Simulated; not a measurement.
## Geometry relaxation of Si₂PH₉O (part 1 of 2)

The run: geometry relaxation of Si₂PH₉O. Method and program: RKS PBE0-D4/def2-SVP.

The input holds or restrains some coordinates. Figures and captions count atoms from 1; the log counts them from 0 in places.

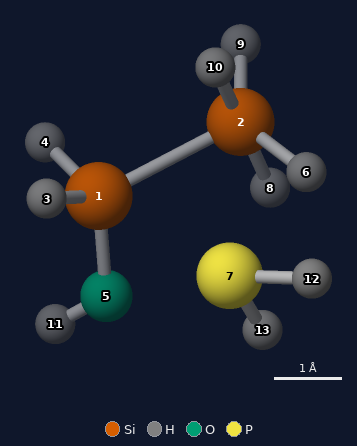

Figure 1. The input geometry (ball-and-stick view, seen at a tilt; atoms are numbered from 1 in the order of the input). Bond lengths as drawn: H–O 0.95 Å, H–P 1.39 to 1.40 Å, H–Si 1.46 to 1.58 Å, O–Si 1.63 Å and Si–Si 2.41 Å.

The input:
```yaml
crystal:
  periodic: [false, false, false]
  atoms:
    - {symbol: Si, position_ang: [-1.319000, -0.121600, -0.171700]}
    - {symbol: Si, position_ang: [0.606600, -0.869100, 1.061100]}
    - {symbol: H, position_ang: [-1.719400, -0.671400, -1.467900]}
    - {symbol: H, position_ang: [-2.387100, -0.512100, 0.761500]}
    - {symbol: O, position_ang: [-1.311300, 1.508400, -0.231500]}
    - {symbol: H, position_ang: [1.863000, -0.530000, 0.160500]}
    - {symbol: P, position_ang: [1.057400, 0.444700, -1.500800]}
    - {symbol: H, position_ang: [0.789800, 0.494400, 1.658200]}
    - {symbol: H, position_ang: [0.297300, -1.528200, 2.353500]}
    - {symbol: H, position_ang: [0.541300, -2.144800, 0.268100]}
    - {symbol: H, position_ang: [-2.131900, 1.991000, -0.288800]}
    - {symbol: H, position_ang: [2.428600, 0.293000, -1.766700]}
    - {symbol: H, position_ang: [1.284700, 1.645600, -0.835400]}
basis:
  gaussian: {orbitals: def2-SVP}
hamiltonian: {xc: pbe0, dispersion: d4}
relax: {f_tol: 0.04, max_steps: 150, escape_saddle: false, constraints: [{distance: [0, 6]}, {distance: [1, 5]}, {distance: [0, 1]}, {distance: [5, 6]}]}
```

Launch command:
```bash
dft run in.yaml --threads 8 --pin off --events-out ev --progress --plain --max-ram 19148MiB
```

Output:
```
Functional definition: PBE0
  name "PBE0"
  cite "Adamo & Barone, J. Chem. Phys. 110, 6158 (1999) doi:10.1063/1.478522"
  cite "Perdew, Burke & Ernzerhof, Phys. Rev. Lett. 77, 3865 (1996) doi:10.1103/PhysRevLett.77.3865"
  parent pbe
  parameter a = 0.25
  parameter kappa = 0.804
  parameter beta = 0.06672455060314922
  exchange = (1 - a)*pbe_x(kappa = kappa, mu = beta*pi^2/3) + a*exact_x
  correlation = pbe_c(beta = beta)
1152 factors; integrals over basis functions are off by at most 4.4e-4 eV
mean field evaluation 1: about -27208.3142 eV, gradient 4.5e1 eV
mean field evaluation 2: about -27201.8893 eV, gradient 7.2e1 eV
mean field evaluation 4: about -27212.2054 eV, gradient 3.1e0 eV
mean field evaluation 8: about -27212.2446 eV, gradient 3.3e-2 eV
mean field -27212.24459749 eV, -1000.0315438360 hartree, gradient 5.0e-5 eV, S^2 0.000000; 0 other end points of the search recorded, 0 dependent functions left out
the calculation of the forces begins
reference -27212.24462716 eV, -1000.0315449262 hartree; 30, 30 occupied and 83, 83 virtual orbitals, 1152 factors
relax step   1: F+E_penalty+E_count = -27212.53780946 eV  Δ(F+E_penalty+E_count) = +0.000e0 eV  max|allowed force component| = 1.418e0 eV/Å  Δτ_max = 0.0000 Å  (25 SCF iters, accepted)
  distance Si 0 - P 6 held at 2.781093 Å   reaction = -2.1404e-1 eV/Å
  distance Si 1 - H 5 held at 1.582596 Å   reaction = -7.7125e-1 eV/Å
  distance Si 0 - Si 1 held at 2.405512 Å   reaction = +2.3379e-1 eV/Å
  distance H 5 - P 6 held at 2.087810 Å   reaction = +8.0724e-1 eV/Å
these checks for a lower state are left out or cut short: starts, cluster_reference, orbital_swaps, neighbouring_geometries, increment
1152 factors; integrals over basis functions are off by at most 5.1e-4 eV
mean field evaluation 16: about -27212.1494 eV, gradient 9.4e0 eV
mean field -27212.37978018 eV, -1000.0365117081 hartree, gradient 1.8e-5 eV, S^2 0.000000; 0 other end points of the search recorded, 0 dependent functions left out
[... from here on the field's lines of each further geometry are left out, up to the last ...]
relax step   2: F+E_penalty+E_count = -27212.67131895 eV  Δ(F+E_penalty+E_count) = -1.335e-1 eV  max|allowed force component| = 7.316e-1 eV/Å  Δτ_max = 0.1879 Å  (28 SCF iters, accepted)
relax step   3: F+E_penalty+E_count = -27212.72826003 eV  Δ(F+E_penalty+E_count) = -5.694e-2 eV  max|allowed force component| = 2.492e-1 eV/Å  Δτ_max = 0.1005 Å  (25 SCF iters, accepted)
relax step   4: F+E_penalty+E_count = -27212.71664252 eV  Δ(F+E_penalty+E_count) = +1.162e-2 eV  max|allowed force component| = 4.148e-1 eV/Å  Δτ_max = 0.1874 Å  (28 SCF iters, rejected (line search))
relax step   5: F+E_penalty+E_count = -27212.75166815 eV  Δ(F+E_penalty+E_count) = -2.341e-2 eV  max|allowed force component| = 7.664e-2 eV/Å  Δτ_max = 0.0888 Å  (25 SCF iters, accepted)
relax step   6: F+E_penalty+E_count = -27212.75483935 eV  Δ(F+E_penalty+E_count) = -3.171e-3 eV  max|allowed force component| = 5.331e-2 eV/Å  Δτ_max = 0.0275 Å  (25 SCF iters, accepted)
relax step   7: F+E_penalty+E_count = -27212.75926325 eV  Δ(F+E_penalty+E_count) = -4.424e-3 eV  max|allowed force component| = 1.205e-1 eV/Å  Δτ_max = 0.0546 Å  (25 SCF iters, accepted)
relax step   8: F+E_penalty+E_count = -27212.76293775 eV  Δ(F+E_penalty+E_count) = -3.674e-3 eV  max|allowed force component| = 3.630e-2 eV/Å  Δτ_max = 0.0656 Å  (25 SCF iters, accepted)
relax step   9: F+E_penalty+E_count = -27212.76410217 eV  Δ(F+E_penalty+E_count) = -1.164e-3 eV  max|allowed force component| = 3.853e-1 eV/Å  Δτ_max = 0.0727 Å  (25 SCF iters, accepted)
relax step  10: F+E_penalty+E_count = -27212.76653617 eV  Δ(F+E_penalty+E_count) = -2.434e-3 eV  max|allowed force component| = 2.427e-1 eV/Å  Δτ_max = 0.0206 Å  (26 SCF iters, accepted)
relax step  11: F+E_penalty+E_count = -27212.77236164 eV  Δ(F+E_penalty+E_count) = -5.825e-3 eV  max|allowed force component| = 1.389e-1 eV/Å  Δτ_max = 0.0882 Å  (29 SCF iters, accepted)
relax step  12: F+E_penalty+E_count = -27212.77202443 eV  Δ(F+E_penalty+E_count) = +3.372e-4 eV  max|allowed force component| = 9.677e-1 eV/Å  Δτ_max = 0.1961 Å  (30 SCF iters, rejected (line search))
relax step  13: F+E_penalty+E_count = -27212.78197693 eV  Δ(F+E_penalty+E_count) = -9.615e-3 eV  max|allowed force component| = 1.223e-1 eV/Å  Δτ_max = 0.0980 Å  (29 SCF iters, accepted)
relax step  14: F+E_penalty+E_count = -27212.80082537 eV  Δ(F+E_penalty+E_count) = -1.885e-2 eV  max|allowed force component| = 3.187e-1 eV/Å  Δτ_max = 0.0980 Å  (30 SCF iters, accepted)
relax step  15: F+E_penalty+E_count = -27212.83152515 eV  Δ(F+E_penalty+E_count) = -3.070e-2 eV  max|allowed force component| = 5.666e-1 eV/Å  Δτ_max = 0.1481 Å  (29 SCF iters, accepted)
relax step  16: F+E_penalty+E_count = -27212.86914221 eV  Δ(F+E_penalty+E_count) = -3.762e-2 eV  max|allowed force component| = 6.983e-1 eV/Å  Δτ_max = 0.1943 Å  (30 SCF iters, accepted)
relax step  17: F+E_penalty+E_count = -27212.90492439 eV  Δ(F+E_penalty+E_count) = -3.578e-2 eV  max|allowed force component| = 6.115e-1 eV/Å  Δτ_max = 0.1245 Å  (29 SCF iters, accepted)
relax step  18: F+E_penalty+E_count = -27212.93073802 eV  Δ(F+E_penalty+E_count) = -2.581e-2 eV  max|allowed force component| = 4.278e-1 eV/Å  Δτ_max = 0.0529 Å  (26 SCF iters, accepted)
relax step  19: F+E_penalty+E_count = -27212.95245969 eV  Δ(F+E_penalty+E_count) = -2.172e-2 eV  max|allowed force component| = 2.481e-1 eV/Å  Δτ_max = 0.2017 Å  (29 SCF iters, accepted)
relax step  20: F+E_penalty+E_count = -27212.95158093 eV  Δ(F+E_penalty+E_count) = +8.788e-4 eV  max|allowed force component| = 3.183e-1 eV/Å  Δτ_max = 0.1943 Å  (27 SCF iters, rejected (line search))
relax step  21: F+E_penalty+E_count = -27212.97473365 eV  Δ(F+E_penalty+E_count) = -2.227e-2 eV  max|allowed force component| = 2.046e-1 eV/Å  Δτ_max = 0.0967 Å  (25 SCF iters, accepted)
relax step  22: F+E_penalty+E_count = -27212.99686182 eV  Δ(F+E_penalty+E_count) = -2.213e-2 eV  max|allowed force component| = 1.404e-1 eV/Å  Δτ_max = 0.0973 Å  (25 SCF iters, accepted)
relax step  23: F+E_penalty+E_count = -27213.00586262 eV  Δ(F+E_penalty+E_count) = -9.001e-3 eV  max|allowed force component| = 4.064e-1 eV/Å  Δτ_max = 0.1499 Å  (28 SCF iters, accepted)
relax step  24: F+E_penalty+E_count = -27213.01156015 eV  Δ(F+E_penalty+E_count) = -5.698e-3 eV  max|allowed force component| = 2.740e-1 eV/Å  Δτ_max = 0.1469 Å  (28 SCF iters, accepted)
relax step  25: F+E_penalty+E_count = -27213.02177229 eV  Δ(F+E_penalty+E_count) = -1.021e-2 eV  max|allowed force component| = 9.633e-2 eV/Å  Δτ_max = 0.1195 Å  (25 SCF iters, accepted)
relax step  26: F+E_penalty+E_count = -27213.00831829 eV  Δ(F+E_penalty+E_count) = +1.345e-2 eV  max|allowed force component| = 1.789e-1 eV/Å  Δτ_max = 0.1336 Å  (25 SCF iters, rejected (line search))
relax step  27: F+E_penalty+E_count = -27213.02498669 eV  Δ(F+E_penalty+E_count) = -3.214e-3 eV  max|allowed force component| = 4.605e-2 eV/Å  Δτ_max = 0.0375 Å  (25 SCF iters, accepted)
the calculation of the forces begins
reference -27212.73814272 eV, -1000.0496812887 hartree; 30, 30 occupied and 83, 83 virtual orbitals, 1154 factors
relax step  28: F+E_penalty+E_count = -27213.02506138 eV  Δ(F+E_penalty+E_count) = -7.469e-5 eV  max|allowed force component| = 3.255e-2 eV/Å  Δτ_max = 0.0085 Å  (25 SCF iters, accepted)
  distance Si 0 - P 6 held at 2.781093 Å   reaction = -9.9231e-1 eV/Å
  distance Si 1 - H 5 held at 1.582596 Å   reaction = -2.6209e0 eV/Å
  distance Si 0 - Si 1 held at 2.405512 Å   reaction = +6.4896e-1 eV/Å
  distance H 5 - P 6 held at 2.087810 Å   reaction = +2.1017e0 eV/Å
1154 factors; integrals over basis functions are off by at most 1.1e-3 eV
mean field evaluation 192: about -27212.7381 eV, gradient 2.5e-5 eV
```

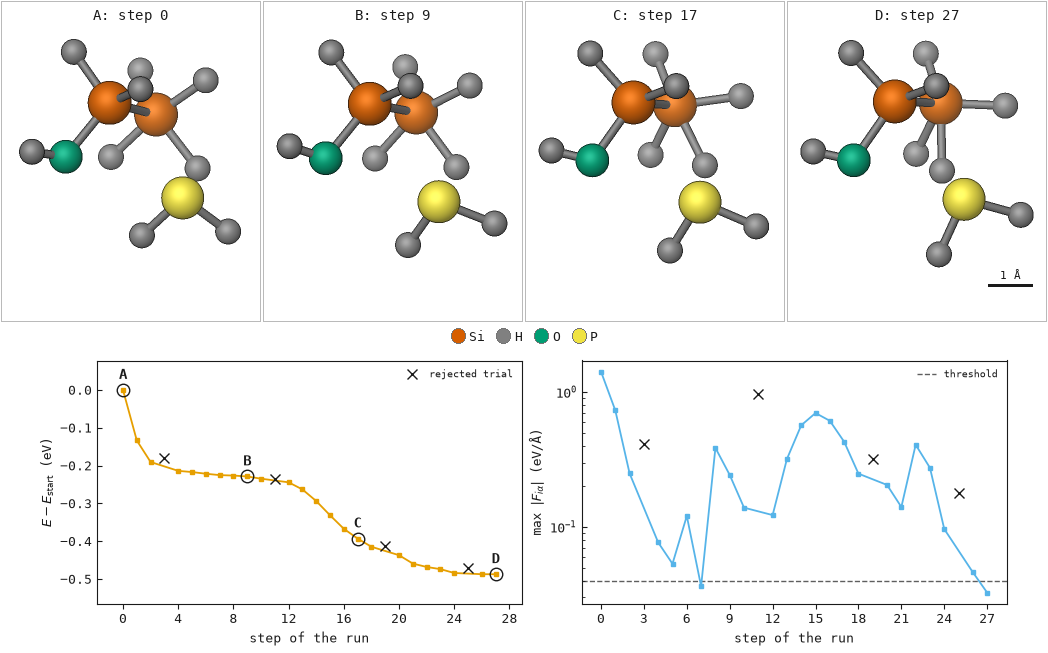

Figure 2. Frames of the restrained relaxation (ball-and-stick view, seen at a tilt) above the curves, on which the letters mark them (the first geometry is step 0 here and step 1 in the log).

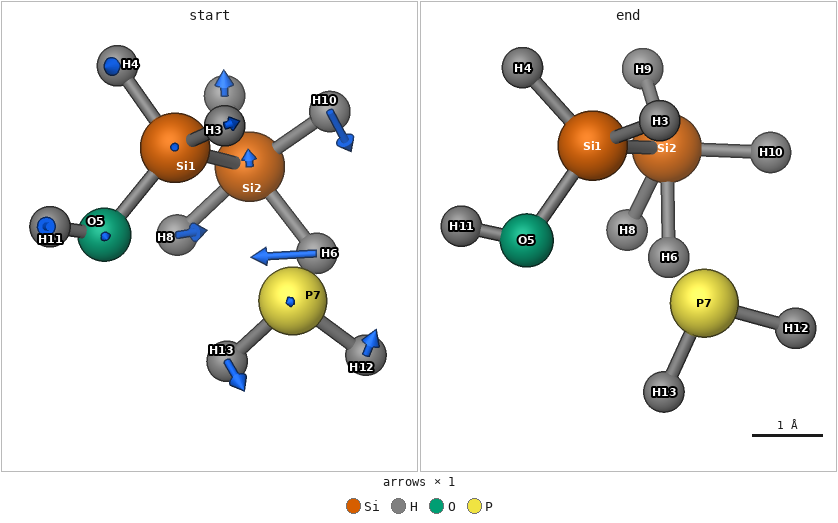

Figure 3. Before (left) and after (right) the restrained relaxation, at one scale (ball-and-stick view, seen at a tilt). The blue arrows give the displacements, at true length. H6 moves most after the best rigid fit: 0.97 Å. Largest moves by element: H 0.97 Å, Si 0.28 Å, P 0.13 Å, O 0.13 Å. Among the contacts that change: Si1–O5 1.631 → 1.682 Å, Si2–H8 1.500 → 1.540 Å, Si1–H4 1.471 → 1.512 Å, Si2–H9 1.483 → 1.522 Å. Among the angles that change: H8–Si2–H10 170.6° → 109.8°, H6–Si2–H8 86.3° → 46.3°, Si1–Si2–H10 87.6° → 116.4°. Over 27 geometry steps the energy falls by 0.487 eV. The largest force component goes from 1.4 to 0.033 eV/Å. The line search rejected the trial steps at points 3, 11, 19, 25 (counted from 0) and went back. (Atoms are counted from 1 in the order of the input.)

```
mean field -27212.73811328 eV, -1000.0496802066 hartree, gradient 1.5e-5 eV, S^2 0.000000; 1 other end points of the search recorded, 0 dependent functions left out
the calculation of the forces begins
reference -27212.73814272 eV, -1000.0496812887 hartree; 30, 30 occupied and 83, 83 virtual orbitals, 1154 factors
Total energy: -27213.02509083 eV, -1000.0602264371 hartree
Atom 0 at    -1.390127    -0.123125    -0.232481 Å, force    -0.361890    -0.459629     0.816991 eV/Å
Atom 1 at     0.391023    -1.050080     1.092188 Å, force    -1.918002    -1.757059     0.560695 eV/Å
Atom 2 at    -1.568902    -0.880259    -1.498737 Å, force    -0.005534    -0.006133    -0.003598 eV/Å
Atom 3 at    -2.669202    -0.327488     0.546606 Å, force    -0.004826     0.000575    -0.001708 eV/Å
Atom 4 at    -1.277407     1.550648    -0.351869 Å, force     0.008254    -0.025506    -0.012963 eV/Å
Atom 5 at     1.257687     0.144555     0.520917 Å, force     1.150995     2.384376    -2.985751 eV/Å
Atom 6 at     0.986247     0.555397    -1.507993 Å, force     1.130292    -0.148486     1.593547 eV/Å
Atom 7 at     1.167743     0.108691     1.745453 Å, force     0.025134     0.025443     0.011182 eV/Å
Atom 8 at    -0.027555    -1.809599     2.342664 Å, force     0.001490    -0.004787     0.003827 eV/Å
Atom 9 at     1.340061    -1.961293     0.385151 Å, force    -0.015819     0.003418     0.014835 eV/Å
Atom 10 at    -1.967663     1.997844     0.149879 Å, force    -0.005852    -0.011711     0.008937 eV/Å
Atom 11 at     2.229854    -0.069418    -1.840835 Å, force    -0.008032    -0.003732     0.006227 eV/Å
Atom 12 at     1.528239     1.864027    -1.350843 Å, force     0.003789     0.003231    -0.012223 eV/Å
Dipole moment:     0.013917     0.121630     0.255485 e Å
```

Trajectory as extended XYZ (Å, eV, eV/Å), 28 frames, from step=1 to step=28:
```
13
Properties=species:S:1:pos:R:3:forces:R:3 step=1 energy=-27212.53781
Si   -1.3190   -0.1216   -0.1717   -0.1241  -0.5868   0.2953
Si    0.6066   -0.8691    1.0611   -0.7883  -0.2984   0.3348
H    -1.7194   -0.6714   -1.4679    0.0809  -0.5122  -0.4564
H    -2.3871   -0.5121    0.7615   -0.4271  -0.3121   0.5339
O    -1.3113    1.5084   -0.2315    0.3929   1.4175  -0.0284
H     1.8630   -0.5300    0.1605    0.1479   0.5813  -1.2021
P     1.0574    0.4447   -1.5008    0.1521  -0.6862   0.2809
H     0.7898    0.4944    1.6582    0.1360   0.4241  -0.1588
H     0.2973   -1.5282    2.3535   -0.0567  -0.3263   0.6231
H     0.5413   -2.1448    0.2681    0.1692  -0.1799  -0.4547
H    -2.1319    1.9910   -0.2888   -0.3359   0.1033  -0.0465
H     2.4286    0.2930   -1.7667    0.6277  -0.2850  -0.1223
H     1.2847    1.6456   -0.8354    0.0254   0.6608   0.4012
13
Properties=species:S:1:pos:R:3:forces:R:3 step=2 energy=-27212.67132
Si   -1.3148   -0.0304   -0.1073   -0.5217  -0.7571  -0.4341
Si    0.5881   -0.9368    1.0519   -0.5583   0.0450   0.5580
H    -1.5851   -0.7605   -1.3939   -0.1142   0.0411   0.2099
H    -2.3622   -0.4628    0.8762   -0.1096   0.0411   0.1046
O    -1.4007    1.6159   -0.2962    0.2097   0.4571   0.0515
H     1.8242   -0.5892    0.1267    0.2306   0.8109  -1.0944
P     1.0485    0.5085   -1.4709    0.5643  -0.7347   0.2840
H     0.7963    0.4827    1.5509    0.0911  -0.0707   0.2156
H     0.3388   -1.6151    2.3838    0.0556  -0.0076   0.0075
H     0.5915   -2.1797    0.1692   -0.1192   0.1342  -0.0950
H    -2.2539    2.0442   -0.4215    0.0550  -0.2036   0.0445
H     2.4309    0.2099   -1.6924    0.0414   0.0679  -0.0573
H     1.2985    1.7133   -0.7765    0.1753   0.1765   0.2052
13
Properties=species:S:1:pos:R:3:forces:R:3 step=3 energy=-27212.72826
Si   -1.3324   -0.0888   -0.1499   -0.3596  -0.2466   0.0341
Si    0.5755   -0.8978    1.0714   -0.6093  -0.2339   0.4741
H    -1.6441   -0.8010   -1.4363    0.0028   0.0597   0.2051
H    -2.3867   -0.4991    0.8469   -0.0685   0.0657  -0.0312
O    -1.3291    1.5758   -0.2845   -0.1308   0.2492  -0.0272
H     1.8120   -0.5152    0.1606    0.2445   0.6413  -1.2648
P     1.0323    0.4927   -1.4932    0.7624  -0.3139   0.6965
H     0.8110    0.5009    1.6244   -0.0055  -0.0307  -0.0381
H     0.3446   -1.6012    2.3993    0.0377  -0.0339  -0.1015
H     0.5581   -2.1084    0.1416   -0.0058   0.0096   0.1119
H    -2.1643    2.0485   -0.3761    0.0809  -0.2021   0.0109
H     2.4168    0.2154   -1.7487   -0.0126  -0.0226  -0.0077
H     1.3064    1.6780   -0.7553    0.0637   0.0583  -0.0621
13
Properties=species:S:1:pos:R:3:forces:R:3 step=4 energy=-27212.71664 accepted=F
Si   -1.3317   -0.0776   -0.1257   -0.6033   0.0688   0.6372
Si    0.5815   -0.9208    1.0640   -0.4293  -0.1623   0.5859
H    -1.6151   -0.8609   -1.3383   -0.1234  -0.1553  -0.3689
H    -2.4941   -0.3455    0.8433    0.4123  -0.0302  -0.2181
O    -1.3175    1.5898   -0.3229    0.0421  -0.0983  -0.0440
H     1.8159   -0.5206    0.1580    0.1442   0.6841  -1.0980
P     1.0315    0.5651   -1.4435    0.6174  -0.3881   0.5196
H     0.7433    0.4772    1.6338    0.0963   0.0080   0.0602
H     0.4840   -1.6818    2.3674   -0.0727   0.0001   0.0420
H     0.5193   -2.1105    0.1232    0.0431  -0.0394  -0.1036
H    -2.1927    1.9511   -0.4757   -0.1643   0.1852  -0.0082
H     2.3803    0.2039   -1.7806   -0.0261   0.0182   0.0656
H     1.3953    1.7304   -0.7029    0.0636  -0.0905  -0.0698
13
Properties=species:S:1:pos:R:3:forces:R:3 step=5 energy=-27212.75167
Si   -1.3269   -0.0767   -0.1410   -0.5119  -0.0183   0.2096
Si    0.5773   -0.9084    1.0710   -0.5234  -0.1882   0.5346
H    -1.6427   -0.8269   -1.3898    0.0055  -0.0200  -0.0289
H    -2.4212   -0.4261    0.8460    0.0766  -0.0010  -0.0409
O    -1.3534    1.5917   -0.3129   -0.0098   0.0183  -0.0460
H     1.8131   -0.5210    0.1614    0.2183   0.6744  -1.1962
P     1.0405    0.5329   -1.4669    0.7134  -0.3246   0.6119
H     0.7987    0.4842    1.6392    0.0255  -0.0173   0.0025
H     0.4035   -1.6486    2.3833   -0.0185  -0.0001  -0.0307
H     0.5387   -2.1090    0.1348    0.0112   0.0122  -0.0151
H    -2.2210    1.9962   -0.4202    0.0483  -0.0749   0.0236
H     2.4061    0.1984   -1.7603   -0.0500  -0.0264   0.0140
H     1.3873    1.7132   -0.7447    0.0148  -0.0341  -0.0384
13
Properties=species:S:1:pos:R:3:forces:R:3 step=6 energy=-27212.75484
Si   -1.3292   -0.0780   -0.1404   -0.4326  -0.0162   0.1961
Si    0.5754   -0.9075    1.0725   -0.5246  -0.1730   0.5274
H    -1.6434   -0.8387   -1.3829    0.0058  -0.0230  -0.0324
H    -2.4209   -0.4184    0.8506    0.0533   0.0066  -0.0367
O    -1.3527    1.5892   -0.3297   -0.0394  -0.0005  -0.0190
H     1.8087   -0.5188    0.1602    0.2244   0.6893  -1.1925
P     1.0375    0.5503   -1.4589    0.7219  -0.3825   0.5866
H     0.8063    0.4803    1.6471    0.0142  -0.0194   0.0121
H     0.4027   -1.6576    2.3784   -0.0194  -0.0012  -0.0161
H     0.5363   -2.1022    0.1290    0.0155   0.0085  -0.0261
H    -2.2252    1.9852   -0.4227    0.0219  -0.0292   0.0194
H     2.3947    0.1869   -1.7566   -0.0489  -0.0082  -0.0007
H     1.4096    1.7292   -0.7467    0.0081  -0.0513  -0.0182
13
Properties=species:S:1:pos:R:3:forces:R:3 step=7 energy=-27212.75926
Si   -1.3295   -0.0725   -0.1443   -0.3777  -0.0592   0.1497
Si    0.5713   -0.8893    1.0830   -0.6330  -0.2505   0.4739
H    -1.6218   -0.8512   -1.3828    0.0157  -0.0023  -0.0107
H    -2.4257   -0.4209    0.8347    0.0109   0.0143  -0.0014
O    -1.3800    1.5928   -0.3479    0.1205  -0.0912  -0.0018
H     1.8041   -0.5221    0.1610    0.2718   0.7661  -1.2744
P     1.0415    0.5625   -1.4517    0.6687  -0.4167   0.6361
H     0.8336    0.4814    1.6770    0.0268   0.0127  -0.0080
H     0.3730   -1.6619    2.3702   -0.0076   0.0044   0.0168
H     0.5569   -2.0704    0.1195   -0.0130  -0.0174   0.0209
H    -2.2609    1.9718   -0.3859   -0.1199   0.0487   0.0123
H     2.3737    0.1497   -1.7802    0.0124   0.0004  -0.0036
H     1.4639    1.7301   -0.7524    0.0243  -0.0092  -0.0098
```

The PBE0-D4/def2-SVP run behind this (13 atoms in its input) took 13 s of wall time on 8 threads of AMD EPYC 9R45. The host was shared with other jobs. The program was a development build.
